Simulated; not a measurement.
# MgNH (triplet): correlated methods under varied settings at angle Mg2–N1–H3 = 70.5°

What do other methods and options give for MgNH (triplet) at this geometry, and how long do they take?

The runs use an electronic-structure code, Gaussian basis; the settings change from run to run.

23 further runs of the same task are left out: 14 for a known fault of the program, 5 that didn't finish, 4 set aside as unsound or not needed.

**1. What is computed**

The geometry derives from a PBE0/def2-TZVP stationary point (not a proven minimum). One angle is set to the value named; bond lengths are kept.

3 atoms, charge 0, spin multiplicity 3.

Atoms are counted from 1 here; the program's logs count them from 0.

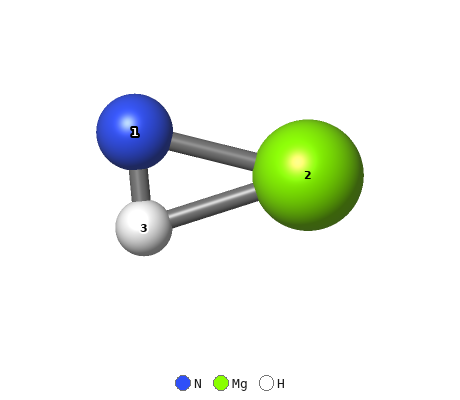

The structure; nitrogen blue, magnesium green, hydrogen white; atoms are numbered from 1 in the order of the file.

**2. MP2 on UHF/6-31G***

Contents of in.yaml:

```yaml
crystal:
  periodic: [false, false, false]
  atoms:
    - {symbol: N, position_ang: [-0.971043, 0.000000, 0.656350]}
    - {symbol: Mg, position_ang: [0.565632, 0.000000, -0.429664]}
    - {symbol: H, position_ang: [-0.145418, 0.000000, 1.239844]}
basis:
  gaussian: {orbitals: "6-31G*"}
magnetization: {spin_polarized: true, initial_magnetization: 2}
correlation: {method: mp2, electrons: all}
```

Started as:

```
> dft run in.yaml --threads 1 --pin off --events-out ev --progress --plain --max-ram 2393MiB
```

The program printed:

```text
Functional definition: HF
  name "HF"
  cite "Fock, Z. Phys. 61, 126 (1930) doi:10.1007/BF01340294"
  parent pbe
  exchange = exact_x
  correlation = 0
305 factors; integrals over basis functions are off by at most 6.1e-4 eV
mean field evaluation 1: about -6924.5093 eV, gradient 1.6e1 eV
mean field evaluation 2: about -6924.5314 eV, gradient 1.6e1 eV
mean field evaluation 4: about -6926.1034 eV, gradient 2.0e0 eV
mean field evaluation 8: about -6926.2593 eV, gradient 1.1e-1 eV
mean field evaluation 16: about -6924.6948 eV, gradient 3.8e0 eV
mean field evaluation 32: about -6925.5296 eV, gradient 1.7e-6 eV
mean field evaluation 64: about -6925.5296 eV, gradient 3.5e-6 eV
mean field -6926.25944368 eV, -254.5353397681 hartree, gradient 1.9e-6 eV, S^2 2.013284; 7 other end points of the search recorded, 0 dependent functions left out
reference -6926.25944368 eV, -254.5353397681 hartree; 11, 9 occupied and 25, 27 virtual orbitals, 305 factors
second order -4.32759982 eV of doubles, -0.00000000 eV of singles
Total energy: -6930.58704351 eV, -254.6943761282 hartree
```

It took 0.45 s on 1 thread of Intel Xeon at 2.60GHz, shared host.

From the report: ⟨S²⟩ of the determinant 2.013 (pure triplet: 2.00).

**3. BCCD(T) on ROHF/STO-3G**

Contents of in.yaml:

```yaml
crystal:
  periodic: [false, false, false]
  atoms:
    - {symbol: N, position_ang: [-0.971043, 0.000000, 0.656350]}
    - {symbol: Mg, position_ang: [0.565632, 0.000000, -0.429664]}
    - {symbol: H, position_ang: [-0.145418, 0.000000, 1.239844]}
basis:
  gaussian: {orbitals: STO-3G}
magnetization: {spin_polarized: false, initial_magnetization: 2}
correlation: {method: bccd_t, electrons: outside_noble_gas}
scf: {lower_state_search: off}
```

Launched as before.

The program printed, cut to the lines that bear on the results:

```text
Functional definition: HF
  name "HF"
  cite "Fock, Z. Phys. 61, 126 (1930) doi:10.1007/BF01340294"
  parent pbe
[...]
159 factors; integrals over basis functions are off by at most 7.0e-4 eV
[...]
mean field -6838.13326781 eV, -251.2967625387 hartree, gradient 1.5e-6 eV, S^2 2.000000; 0 other end points of the search recorded, 0 dependent functions left out
6 core orbitals not correlated: weight in the atoms' cores, before any rotation towards them, 1.000 or more for the frozen orbitals, at most 0.000 for the correlated occupied ones
reference -6838.13326781 eV, -251.2967625387 hartree; 5, 3 occupied and 4, 6 virtual orbitals, 159 factors
second order -0.96938616 eV of doubles, -0.04911971 eV of singles
cycle   1  -1.26806496 eV  change   -2.5e-1 eV  update   6.0e-2
[...]
cycle  11  -1.45633865 eV  change    1.1e-6 eV  update   6.1e-6
perturbative correction -0.03828895 eV, -0.0014070928 hartree
Total energy: -6839.62789540 eV, -251.3516890898 hartree
Checks for a lower state left out: stability, starts, cluster_reference, orbital_swaps, neighbouring_geometries, increment
```

It took 0.24 s on 1 thread of Intel Xeon at 2.60GHz, shared host.

From the report: correlation -1.4946 eV; largest double amplitude 0.06.

**4. MP2 on UHF/6-31G**

Contents of in.yaml:

```yaml
crystal:
  periodic: [false, false, false]
  atoms:
    - {symbol: N, position_ang: [-0.971043, 0.000000, 0.656350]}
    - {symbol: Mg, position_ang: [0.565632, 0.000000, -0.429664]}
    - {symbol: H, position_ang: [-0.145418, 0.000000, 1.239844]}
basis:
  gaussian: {orbitals: 6-31G}
magnetization: {spin_polarized: true, initial_magnetization: 2}
correlation: {method: mp2, electrons: all}
```

Same command.

The program printed:

```text
Functional definition: HF
  name "HF"
  cite "Fock, Z. Phys. 61, 126 (1930) doi:10.1007/BF01340294"
  parent pbe
  exchange = exact_x
  correlation = 0
297 factors; integrals over basis functions are off by at most 2.3e-4 eV
mean field evaluation 1: about -6923.6877 eV, gradient 1.5e1 eV
mean field evaluation 2: about -6923.7025 eV, gradient 1.5e1 eV
mean field evaluation 4: about -6925.2388 eV, gradient 1.7e0 eV
mean field evaluation 8: about -6925.3598 eV, gradient 2.7e-1 eV
mean field evaluation 16: about -6920.8869 eV, gradient 1.6e1 eV
mean field evaluation 32: about -6924.6482 eV, gradient 9.2e-5 eV
mean field evaluation 64: about -6924.6482 eV, gradient 5.4e-6 eV
mean field -6925.36493498 eV, -254.5024671795 hartree, gradient 2.7e-6 eV, S^2 2.015405; 7 other end points of the search recorded, 0 dependent functions left out
reference -6925.36493498 eV, -254.5024671795 hartree; 11, 9 occupied and 13, 15 virtual orbitals, 297 factors
second order -2.72037433 eV of doubles, -0.00000000 eV of singles
Total energy: -6928.08530931 eV, -254.6024390922 hartree
```

Wall time 0.33 s (1 thread of Intel Xeon at 2.60GHz, shared host).

From the report: ⟨S²⟩ of the determinant 2.015 (pure triplet: 2.00).

**5. CASSCF(14,8)/6-31G***

Contents of in.yaml:

```yaml
crystal:
  periodic: [false, false, false]
  atoms:
    - {symbol: N, position_ang: [-0.971043, 0.000000, 0.656350]}
    - {symbol: Mg, position_ang: [0.565632, 0.000000, -0.429664]}
    - {symbol: H, position_ang: [-0.145418, 0.000000, 1.239844]}
basis:
  gaussian: {orbitals: "6-31G*"}
magnetization: {spin_polarized: false, initial_magnetization: 2}
correlation: {active_space: {window: {electrons: 14, orbitals: 8}}}
accuracy: high
output: {forces: true}
```

Launched as before.

The program printed, cut to the lines that bear on the results:

```text
Functional definition: HF
  name "HF"
  cite "Fock, Z. Phys. 61, 126 (1930) doi:10.1007/BF01340294"
  parent pbe
[...]
653 factors; integrals over basis functions are off by at most 3.0e-9 eV
[...]
mean field -6926.13878568 eV, -254.5309056684 hartree, gradient 2.9e-8 eV, S^2 2.000000; 6 other end points of the search recorded, 0 dependent functions left out
reference -6926.13878568 eV, -254.5309056684 hartree; 11, 9 occupied and 25, 27 virtual orbitals, 653 factors
state -6926.13886279 eV, -254.5309085020 hartree
[...]
Total energy: -6926.13886279 eV, -254.5309085020 hartree
Atom 0 at    -0.971043     0.000000     0.656350 Å, force    -1.290676     0.000000     0.050909 eV/Å
Atom 1 at     0.565632     0.000000    -0.429664 Å, force     1.539606    -0.000000    -2.496661 eV/Å
Atom 2 at    -0.145418     0.000000     1.239844 Å, force    -0.248930     0.000000     2.445753 eV/Å
Dipole moment:     0.598779    -0.000000    -0.258484 e Å
```

Run time: 1.3 s. Hardware: 1 thread of Intel Xeon at 2.60GHz, shared host.

From the report: 64 determinants; active occupations 2.00, 2.00, 2.00, 2.00, 2.00, 2.00, 1.00, 1.00.

**6. CCSDT on UHF/6-31G**

Contents of in.yaml:

```yaml
crystal:
  periodic: [false, false, false]
  atoms:
    - {symbol: N, position_ang: [-0.971043, 0.000000, 0.656350]}
    - {symbol: Mg, position_ang: [0.565632, 0.000000, -0.429664]}
    - {symbol: H, position_ang: [-0.145418, 0.000000, 1.239844]}
basis:
  gaussian: {orbitals: 6-31G}
magnetization: {spin_polarized: true, initial_magnetization: 2}
correlation: {method: ccsdt, electrons: outside_noble_gas}
accuracy: high
scf: {omitted_lower_state_checks: [cluster_reference]}
```

Same command.

The program printed, cut to the lines that bear on the results:

```text
Functional definition: HF
  name "HF"
  cite "Fock, Z. Phys. 61, 126 (1930) doi:10.1007/BF01340294"
  parent pbe
[...]
549 factors; integrals over basis functions are off by at most 3.1e-9 eV
[...]
mean field -6925.36518197 eV, -254.5024762564 hartree, gradient 2.3e-8 eV, S^2 2.015404; 7 other end points of the search recorded, 0 dependent functions left out
6 core orbitals not correlated: weight in the atoms' cores, before any rotation towards them, 1.000 or more for the frozen orbitals, at most 0.000 for the correlated occupied ones
reference -6925.36518197 eV, -254.5024762564 hartree; 5, 3 occupied and 13, 15 virtual orbitals, 549 factors
second order -2.61647798 eV of doubles, -0.00000000 eV of singles
cycle   1  -2.79324698 eV  change   -1.8e-1 eV  update   7.5e-2
[...]
cycle  34  -3.10484241 eV  change  -2.5e-10 eV  update  7.7e-10
Total energy: -6928.47002439 eV, -254.6165771106 hartree
Checks for a lower state left out: cluster_reference
```

Wall time 1.8 s (1 thread of Intel Xeon at 2.60GHz, shared host).

From the report: ⟨S²⟩ of the determinant 2.015 (pure triplet: 2.00); correlation -3.1048 eV; T1 0.037; largest double amplitude 0.06.

**7. NEVPT4(SD)(2,5)/cc-pVDZ**

Contents of in.yaml:

```yaml
crystal:
  periodic: [false, false, false]
  atoms:
    - {symbol: N, position_ang: [-0.971043, 0.000000, 0.656350]}
    - {symbol: Mg, position_ang: [0.565632, 0.000000, -0.429664]}
    - {symbol: H, position_ang: [-0.145418, 0.000000, 1.239844]}
basis:
  gaussian: {orbitals: cc-pVDZ}
magnetization: {spin_polarized: false, initial_magnetization: 2}
correlation: {method: fic_nevpt4_sd, electrons: outside_noble_gas, active_space: {window: {electrons: 2, orbitals: 5}}}
```

Launched as before.

The program printed, cut to the lines that bear on the results:

```text
Functional definition: HF
  name "HF"
  cite "Fock, Z. Phys. 61, 126 (1930) doi:10.1007/BF01340294"
  parent pbe
[...]
344 factors; integrals over basis functions are off by at most 1.1e-3 eV
[...]
mean field -6926.73938100 eV, -254.5529771393 hartree, gradient 1.3e-6 eV, S^2 2.000000; 6 other end points of the search recorded, 0 dependent functions left out
reference -6926.73938100 eV, -254.5529771393 hartree; 11, 9 occupied and 26, 28 virtual orbitals, 344 factors
state -6926.76441516 eV, -254.5538971277 hartree
state -6926.76441516 eV, -254.5538971277 hartree; corrected -6931.61806574 eV, -254.7322654964 hartree
WARN: 1 active orbitals are nearly empty or full. The corrections depend on them more than the energy does, and are more stable in an active space without them
Total energy: -6931.61806574 eV, -254.7322654964 hartree
```

It took 1.6 s on 1 thread of Intel Xeon at 2.60GHz, shared host.

From the report: 12 determinants; active occupations 1.00, 1.00, 0.00, 0.00, 0.00. The report marks this result as in doubt.

**8. HF/6-31G**

Contents of in.yaml:

```yaml
crystal:
  periodic: [false, false, false]
  atoms:
    - {symbol: N, position_ang: [-0.971043, 0.000000, 0.656350]}
    - {symbol: Mg, position_ang: [0.565632, 0.000000, -0.429664]}
    - {symbol: H, position_ang: [-0.145418, 0.000000, 1.239844]}
basis:
  gaussian: {orbitals: 6-31G}
magnetization: {spin_polarized: true, initial_magnetization: 2}
hamiltonian: {xc: hf, pseudopotentials: {relativity: none}}
scf: {lower_state_search: off}
output: {forces: true, orbitals: {seedname: orbitals}}
```

Same command.

The program printed, cut to the lines that bear on the results:

```text
Functional definition: HF
  name "HF"
  cite "Fock, Z. Phys. 61, 126 (1930) doi:10.1007/BF01340294"
  parent pbe
[...]
297 factors; integrals over basis functions are off by at most 2.3e-4 eV
[...]
mean field -6925.36493498 eV, -254.5024671795 hartree, gradient 2.7e-6 eV, S^2 2.015405; 0 other end points of the search recorded, 0 dependent functions left out
[...]
reference -6925.36493498 eV, -254.5024671795 hartree; 11, 9 occupied and 13, 15 virtual orbitals, 297 factors
Total energy: -6925.36493498 eV, -254.5024671795 hartree
Atom 0 at    -0.971043     0.000000     0.656350 Å, force    -2.207625    -0.000000     0.186728 eV/Å
Atom 1 at     0.565632     0.000000    -0.429664 Å, force     2.215128    -0.000000    -3.172589 eV/Å
Atom 2 at    -0.145418     0.000000     1.239844 Å, force    -0.007503     0.000000     2.985861 eV/Å
Dipole moment:     0.677413     0.000000    -0.283225 e Å
Checks for a lower state left out: stability, starts, cluster_reference, orbital_swaps, neighbouring_geometries, increment
```

Wall time 0.24 s (1 thread of Intel Xeon at 2.60GHz, shared host).

From the report: ⟨S²⟩ of the determinant 2.015 (pure triplet: 2.00).

**9. NEVPT4(SD)(6,4)/def2-mTZVP**

Contents of in.yaml:

```yaml
crystal:
  periodic: [false, false, false]
  atoms:
    - {symbol: N, position_ang: [-0.971043, 0.000000, 0.656350]}
    - {symbol: Mg, position_ang: [0.565632, 0.000000, -0.429664]}
    - {symbol: H, position_ang: [-0.145418, 0.000000, 1.239844]}
basis:
  gaussian: {orbitals: def2-mTZVP, fitting: {mean_field: def2-universal-jkfit}}
magnetization: {spin_polarized: false, initial_magnetization: 2}
correlation: {method: fic_nevpt4_sd, electrons: outside_noble_gas, active_space: {window: {electrons: 6, orbitals: 4}}}
accuracy: high
scf: {lower_state_search: off}
```

The command is unchanged.

The program printed, cut to the lines that bear on the results:

```text
Functional definition: HF
  name "HF"
  cite "Fock, Z. Phys. 61, 126 (1930) doi:10.1007/BF01340294"
  parent pbe
[...]
207 factors; integrals over basis functions are off by at most 4.0e-1 eV
[...]
mean field -6926.63106060 eV, -254.5489964377 hartree, gradient 2.5e-8 eV, S^2 2.000000; 0 other end points of the search recorded, 0 dependent functions left out
reference -6926.63106060 eV, -254.5489964377 hartree; 11, 9 occupied and 25, 27 virtual orbitals, 207 factors
state -6926.63106060 eV, -254.5489964377 hartree
state -6926.63106060 eV, -254.5489964377 hartree; corrected -6931.37892646 eV, -254.7234772901 hartree
WARN: 2 active orbitals are nearly empty or full. The corrections depend on them more than the energy does, and are more stable in an active space without them
Total energy: -6931.37892646 eV, -254.7234772901 hartree
Checks for a lower state left out: stability, starts, cluster_reference, orbital_swaps, neighbouring_geometries, increment
```

It took 0.39 s on 1 thread of Intel Xeon at 2.60GHz, shared host.

From the report: 6 determinants; active occupations 2.00, 2.00, 1.00, 1.00. The report marks this result as in doubt.

**10. CCSD(T) on UHF/6-31G**

Contents of in.yaml:

```yaml
crystal:
  periodic: [false, false, false]
  atoms:
    - {symbol: N, position_ang: [-0.971043, 0.000000, 0.656350]}
    - {symbol: Mg, position_ang: [0.565632, 0.000000, -0.429664]}
    - {symbol: H, position_ang: [-0.145418, 0.000000, 1.239844]}
basis:
  gaussian: {orbitals: 6-31G}
magnetization: {spin_polarized: true, initial_magnetization: 2}
correlation: {method: ccsd_t, electrons: outside_noble_gas}
accuracy: high
```

Same command.

The program printed, cut to the lines that bear on the results:

```text
Functional definition: HF
  name "HF"
  cite "Fock, Z. Phys. 61, 126 (1930) doi:10.1007/BF01340294"
  parent pbe
[...]
549 factors; integrals over basis functions are off by at most 3.1e-9 eV
[...]
mean field -6925.36518197 eV, -254.5024762564 hartree, gradient 2.3e-8 eV, S^2 2.015404; 9 other end points of the search recorded, 0 dependent functions left out
determinant -6925.36518197 eV, -254.5024762564 hartree, with singles and doubles -6928.37116428 eV, -254.6129440687 hartree
determinant -6924.64847623 eV, -254.4761378060 hartree, with singles and doubles -6927.60264407 eV, -254.5847014719 hartree
determinant -6922.49725264 eV, -254.3970817974 hartree, with singles and doubles -6925.62776064 eV, -254.5121258445 hartree
determinant -6922.04293071 eV, -254.3803857743 hartree, with singles and doubles -6925.13344798 eV, -254.4939601891 hartree
6 core orbitals not correlated: weight in the atoms' cores, before any rotation towards them, 1.000 or more for the frozen orbitals, at most 0.000 for the correlated occupied ones
reference -6925.36518197 eV, -254.5024762564 hartree; 5, 3 occupied and 13, 15 virtual orbitals, 549 factors
second order -2.61647798 eV of doubles, -0.00000000 eV of singles
cycle   1  -3.00699672 eV  change   -1.0e-3 eV  update   2.6e-3
[...]
cycle  23  -3.00896281 eV  change   3.8e-10 eV  update  5.2e-10
perturbative correction -0.08007325 eV, -0.0029426375 hartree
Total energy: -6928.45421803 eV, -254.6159962377 hartree
```

It took 1.7 s on 1 thread of Intel Xeon at 2.60GHz, shared host.

From the report: ⟨S²⟩ of the determinant 2.015 (pure triplet: 2.00); correlation -3.0890 eV; T1 0.036; largest double amplitude 0.05.

**11. All runs side by side**

Where basis and cores are those of an earlier FCI/6-31G run (-6928.4774 eV), and the state is the same kind, the miss against it is given. † marks a result that the program doubts.

```tsv
level	correlated	functions	energy (eV)	from FCI (meV)	time
MP2 on UHF/6-31G*	all	36	-6930.5870		0.45 s
BCCD(T) on ROHF/STO-3G	outside noble gas	15	-6839.6279		0.24 s
MP2 on UHF/6-31G	all	24	-6928.0853		0.33 s
CASSCF(14,8)/6-31G*		36	-6926.1389		1.3 s
CCSDT on UHF/6-31G	outside noble gas	24	-6928.4700	7.4	1.8 s
NEVPT4(SD)(2,5)/cc-pVDZ †	outside noble gas	37	-6931.6181		1.6 s
HF/6-31G		24	-6925.3649		0.24 s
NEVPT4(SD)(6,4)/def2-mTZVP †	outside noble gas	36	-6931.3789		0.39 s
CCSD(T) on UHF/6-31G	outside noble gas	24	-6928.4542	23.2	1.7 s
```

**12. Results**

| quantity | value |
| --- | --- |
| runs | 9 |
| quickest | BCCD(T) on ROHF/STO-3G, 0.24 s |
| slowest | CCSDT on UHF/6-31G, 1.8 s |

**Reading.** Total energies in different bases, with other cores or another treatment of relativity can't be set against each other. CCSDT on UHF/6-31G took 8 times as long as BCCD(T) on ROHF/STO-3G; the jobs differ in more than the method. Among the correlated runs with a miss given, it spans +7 to +23 meV.
